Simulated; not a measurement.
BN

Input

```
crystal:
  lattice:
    - [1.3029276316, 0.7522456188, 3.2955578494]
    - [-1.3029276316, 0.7522456188, 3.2955578494]
    - [0.0, -1.5044912377, 3.2955578494]
  atoms:
    - { symbol: B, position: [0.9922303022, 0.9922303022, 0.9922303022] }
    - { symbol: "N", position: [0.3384989564, 0.3384989564, 0.3384989564] }
basis:
  ecutwfc: 520.0
kpoints:
  mp_grid: { grid: [12, 12, 12] }
hamiltonian:
  xc: pbe
  pseudopotentials: { kind: paw, paw: { folder: soft_1 } }
  dispersion: d3bj
scf:
  occupations: { method: gaussian, width: 0.05 }
output:
  forces: true
  stress: true
  eigenvalues: true
  write_density: true
  write_potential: true
  elf: true
  volumetric_format: npy
```

Command:

```sh
dft run input.yaml --threads 1 --pin off --max-ram 2048MiB --backend cpu --events-out ev --progress --plain --runs-dir out
```

Below, planes, directions and counts refer to the conventional cell (a = 2.61 Å, b = 2.61 Å, c = 9.89 Å, α = 90.00°, β = 90.00°, γ = 120.00°).

Space group R3m; a structure from a database of computed crystals, not necessarily the ambient phase; changed on purpose from its base cell (mode 4 frozen in at -0.074 Å, equal normal strain along x and y +0.0400); not relaxed (largest force 1.7 eV/Å); computed pressure about −24 GPa in this cell; PAW files of the earlier set (soft_1).

These are results of DFT PBE+D3(BJ), scalar-relativistic, plane waves, PAW, not measurements.

Q: Predict the valence pseudo-density and electron localisation function between the atoms.

A: B–N (1.51 Å): ρ is about 1.6 e/Å³ halfway; the ELF peaks at about 0.95 between the atoms: a polar covalent bond.

Q: Does the calculation give a band gap?

A: It is gapped, with a Kohn–Sham gap of 3.7 eV on the k-point mesh, an upper bound to the gap of this method.

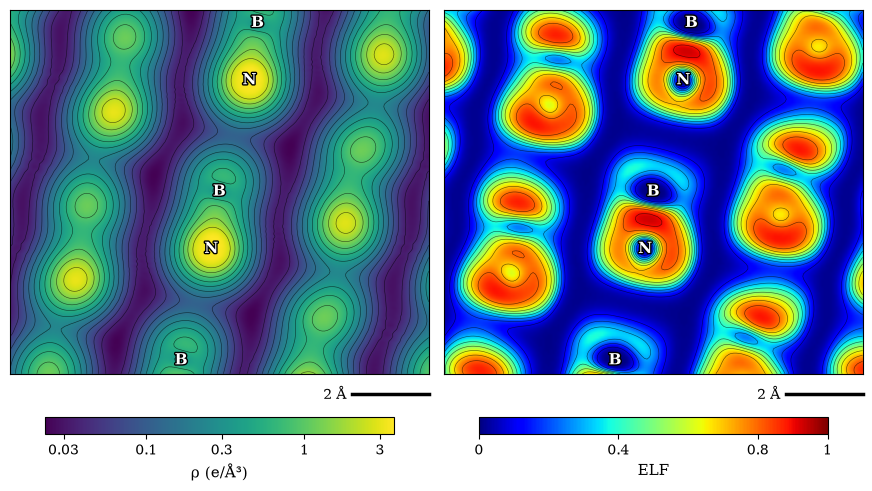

Computed valence pseudo-density and electron localisation function on the (111) plane of the conventional cell, in this order. Atoms just off the plane (B, 0.4 Å away and N, 0.4 Å away) can leave unmarked features too.

Time and hardware: the PBE+D3(BJ) single point behind this (2 atoms in its input) took 4.3 s of wall time on one thread of Intel Xeon Platinum 8488C (Sapphire Rapids), with a peak memory of 0.4 GiB. The host was shared, and the program was a development build.
